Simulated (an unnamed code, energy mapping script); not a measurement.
# MnS (Browneite): energy mapping under PBE0, part 2 of 2

Wanted: the magnetic order of MnS (Browneite), its couplings and an estimate of its ordering temperature, by PBE0.

PBE0; plane waves, collinear spin, no spin–orbit coupling.

So far. Step 2 (Order 1: parallel, cell A of 4 atoms): The run ends ferromagnetic.

## 3. Run 2 (compensated +−; cell A, 4 atoms) (continued)

Spin moment in the sphere by atom:

```tsv
atom	spin moment in the sphere (μB)
Mn1	4.29
Mn2	-4.29
S3	0.00
S4	0.00
```

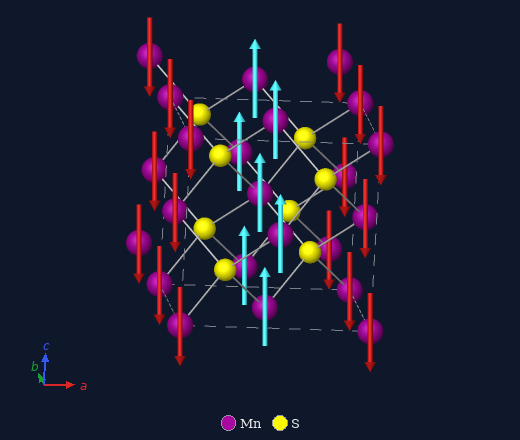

Spin moment in the sphere as arrows, the longest 4.29 μB. Up and down stand for the sign. Arrows give size and sign along the axis of quantisation, drawn up and down the page. The two directions have two colours. Bonds to atoms that aren't drawn are left out. 1×2×1 conventional cells are drawn. Some periodic images of atoms are drawn too.

The run ends antiferromagnetic, 133.79 meV a magnetic atom below the parallel order of its cell.

## 4. Run 3 (parallel; cell B, 4 atoms)

The parallel order again, as the reference for this cell.

This run holds the same structure in another cell (c 5.600 → 6.859 Å, α 90.0 → 73.2°, β 90.0 → 73.2°, γ 90.0 → 60.0°).

Input file input.yaml:

```yaml
crystal:
  lattice:
    - [0.0, -2.8, -2.8]
    - [-2.8, 0.0, -2.8]
    - [2.8, 2.8, -5.6]
  atoms:
    - { symbol: Mn, position: [0.5, 0.5, 0.5], spin: 4.5 }
    - { symbol: Mn, position: [0.0, 0.0, 0.0], spin: 4.5 }
    - { symbol: S, position: [0.125, 0.125, 0.625] }
    - { symbol: S, position: [0.625, 0.625, 0.125] }
magnetization:
  spin_polarized: true
kpoints:
  mp_grid: { grid: [7, 7, 7] }
hamiltonian:
  xc: pbe0
scf:
  occupations: { method: fermi_dirac, width: 0.05 }
output:
  eigenvalues: true
```

Launch:

```
dft run input.yaml --threads 4 --pin off --max-ram 8192MiB --backend cpu --events-out ev --progress --plain --runs-dir out
```

Numbers of over 12 decimals in the logs are rounded to 6 here.

What it wrote:

```text
[...]
Crystal: 4 atoms, lattice volume = 87.808 Å³
Basis set: ecut = 420 eV, 1731 PW (Γ)
Bands: 31, of which v1, the nominal top of the filled ones, is band 21 counted from 1 (20 counted from 0)
Symmetry: 12 space group operations
[...]
k-points: 44 of 343 (time reversal used)
[...]
Starting moments: Σ|m| = 9 μB on 2 of 4 sites
[...]
--- Band table (eV; the first three rows and the last of 88) ---
  k-point 0 ↑: bands = [... 17 lower, 1.7154, 1.8047, 1.8047, 2.0561, 5.2837, 5.2837, 6.3924, 6.3924, ... 6 higher]
  k-point 1 ↑: bands = [... 17 lower, 1.7128, 1.7906, 1.7906, 2.2570, 5.3384, 5.3384, 6.0270, 6.3337, ... 6 higher]
  k-point 2 ↑: bands = [... 17 lower, 1.7082, 1.7580, 1.7580, 2.7850, 5.2477, 5.4900, 5.4900, 6.1734, ... 6 higher]
  k-point 43 ↓: bands = [... 17 lower, 9.5044, 10.3047, 10.3663, 10.6961, 10.8250, 11.6476, 11.7080, 11.7404, ... 6 higher]
[key lines of the parts left out:]
Magnetization: 10.0000 μB (26.0000 up, 16.0000 down)
Free energy (F): -9606.472928 eV
Fermi energy:    7.607549 eV
```

It took 2.7 min on 4 threads of Arm Neoverse V2, shared host; peak memory 4.7 GiB; 10 min of CPU time.

The run ends ferromagnetic. For each magnetic atom its energy differs from the parallel run of the first cell by -0.09 meV, an error that one common reference would have brought in.

## 5. Order 4: compensated +−, cell B of 4 atoms

This order reverses 6 of the 12 neighbours at 3.96 Å and 6 of the 6 neighbours at 5.60 Å, counted for an average magnetic atom.

Changes to input.yaml since step 4:

```diff
@@ -7,3 +7,3 @@
     - { symbol: Mn, position: [0.5, 0.5, 0.5], spin: 4.5 }
-    - { symbol: Mn, position: [0.0, 0.0, 0.0], spin: 4.5 }
+    - { symbol: Mn, position: [0.0, 0.0, 0.0], spin: -4.5 }
     - { symbol: S, position: [0.125, 0.125, 0.625] }
```

What it wrote:

```text
[...]
Crystal: 4 atoms, lattice volume = 87.808 Å³
Basis set: ecut = 420 eV, 1731 PW (Γ)
Bands: 31, of which v1, the nominal top of the filled ones, is band 21 counted from 1 (20 counted from 0)
Symmetry: 6 space group operations
[...]
k-points: 44 of 343 (time reversal used)
[...]
Starting moments: Σ|m| = 9 μB on 2 of 4 sites
[...]
--- Band table (eV; the first three rows and the last of 88) ---
  k-point 0 ↑: bands = [... 17 lower, 3.3981, 4.9001, 5.7401, 5.7401, 9.5353, 10.6268, 10.6268, 11.3011, ... 6 higher]
  k-point 1 ↑: bands = [... 17 lower, 3.3895, 4.7702, 5.7388, 5.7388, 9.7347, 10.6371, 10.6371, 11.3056, ... 6 higher]
  k-point 2 ↑: bands = [... 17 lower, 3.3701, 4.4864, 5.7360, 5.7360, 10.2119, 10.6593, 10.6593, 11.3148, ... 6 higher]
  k-point 43 ↓: bands = [... 17 lower, 2.7342, 3.4962, 3.7550, 4.1205, 9.6630, 10.1523, 10.6806, 11.0647, ... 6 higher]
[key lines of the parts left out:]
Magnetization: 0.0000 μB (21.0000 up, 21.0000 down)
Free energy (F): -9606.678295 eV
Fermi energy:    7.612552 eV
```

The job ended after 2 min (4 threads; peak memory 4.6 GiB).

The run ends antiferromagnetic, 102.68 meV a magnetic atom below the parallel order of its cell.

## 6. Mapping onto a Heisenberg model

Each energy difference is a sum of couplings weighted by the pairs that the order reverses. A few near shells are fitted to the differences by least squares. Energies are those extrapolated to zero occupation width, not the free energies F.

The orders side by side; each is measured from the parallel order in the same cell and on the same mesh:

```tsv
order	atoms	energy (meV a magnetic atom)	moments (μB)	moments kept as typed	opposed neighbours at 3.96, 5.60 Å
parallel in cell A	4	0.00	4.37	yes	0, 0
compensated +− in cell A	4	-133.79	4.29	yes	8, 0
parallel in cell B	4	0.00	4.37	yes	0, 0
compensated +− in cell B	4	-102.68	4.31	yes	6, 6
```

The Heisenberg fit (each pair counts twice, positive J is ferromagnetic):

```tsv
pair	distance (Å)	neighbours	J (meV)
Mn–Mn	3.96	12	-8.36
Mn–Mn	5.60	6	-0.195
```

These orders cannot tell some unfitted shells from fitted ones: the value at 3.96 Å holds J(3.96) + 2 J(6.86); other unfitted shells add to the values wholly or in part. No temperature is drawn.

## 7. Against another level

The first set of orders, under PBE+U (4 eV), took 94 s of CPU time summed over its finished orders (seed run apart), these 25 min.

```tsv
quantity	this set	first set
J at 3.96 Å, meV	-8.36	-6.54
J at 5.60 Å, meV	-0.195	-0.167
```

The coupling that led in the first set goes from -6.54 to -8.36 meV.

## 8. Summary of results

```yaml
lowest_order_tried: compensated +− in cell A
largest_fitted_value_a_combination_of_shells_mn_mn_at_3p96_a: -8.36 meV
```

Of the orders tried, MnS (Browneite) prefers the order “compensated +− in cell A” under PBE0, with 8 of 12 neighbours at 3.96 Å and 0 of 6 neighbours at 5.60 Å opposed. Orders that were not tried, spirals among them, may lie lower. The coupling at 3.96 Å is 1.3 times that of the first set, at 16 times the CPU time. The largest fitted value is -8.4 meV, at 3.96 Å. It is a combination of shells that these orders cannot split, so neither its size nor its sign can be laid on that pair alone. The orders also reverse pairs at 6.86 Å, which are not fitted, so the fitted values hold their part too. No fitted order reverses the pairs at 7.92 Å, so their coupling is unknown and is set to zero in the model. 2 energy differences fix 2 couplings with none to spare, so the fit tests nothing. In the fitted orders moments change by up to 1.8 % against the parallel run of the same cell, so their size stays put. With a near shell that the orders cannot separate, no temperature is given.

[Logs and program files are shortened in this print: banners, set-up blocks, solver, clock and traceback lines can be left out without a mark of their own.]

[Logs are printed without paths, hosts, clocks, repeated set-up lines and the standing remarks that a program may print on its own settings, such as how far it seeks lower states.]

[Hosts, paths, dates, database ids (printed as entryN), source tags and the programs' standing remarks are cut or masked in the printed files.]

[Where a cell is said to come from a database of computed structures, the database is the Materials Project.]
